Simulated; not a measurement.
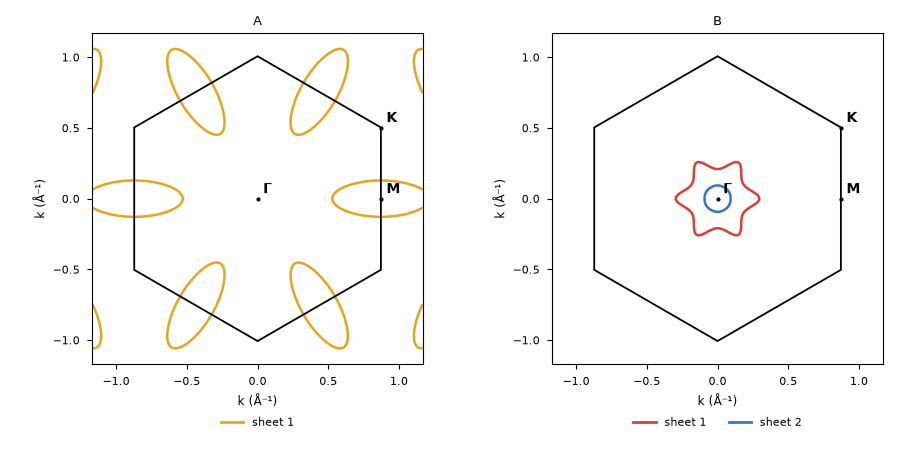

Constant-energy contours of one free-standing MnI$_{2}$ layer cut from the bulk crystal (space group of the slab cell P-3m1) near its two band edges (0.10 eV into the valence band, 0.10 eV into the conduction band), in unknown order.

All numbers here come from DFT PBE, scalar-relativistic, plane waves, PAW; levels and slopes on a dense k mesh at the converged density. Collinear spin polarisation. The levels come from a k mesh of 48×48×1 points. Cell and positions as given, without relaxation.

Masses come from a second pass at points close to the extrema; at the energies drawn a band may no longer be parabolic.

> Which panel shows the holes and which the electrons?

B shows the valence band (holes), A the conduction band (electrons).

> Describe the extrema and the gap.

Valence band (extrema up to 0.10 eV from the edge): one maximum at Γ (spin up), two bands meeting there, with masses of 0.31 and 2.30 mₑ for the two bands, each the same along x and y. Spin-up band 27 forms the valence edge; spin-up band 26 meets it there.
Conduction band (extrema up to 0.10 eV from the edge): three equivalent minima at M (spin down), principal masses 0.55 and 4.18 mₑ. Spin-down band 23 forms the conduction edge.
The gap is indirect, 1.22 eV at this level of theory, which underestimates gaps and can reorder valleys that lie close.

The run ends with a net moment of 5.0 μB a cell, the order reached from its starting moments, not necessarily the lowest. Spin-orbit coupling, left out here, can change the gap, its kind, the place of the band edges and the masses, since the compound holds I.

Time for the whole run: 2.5 min on 1 thread of Arm Neoverse V2 (shared host), peak memory 1.6 GiB.
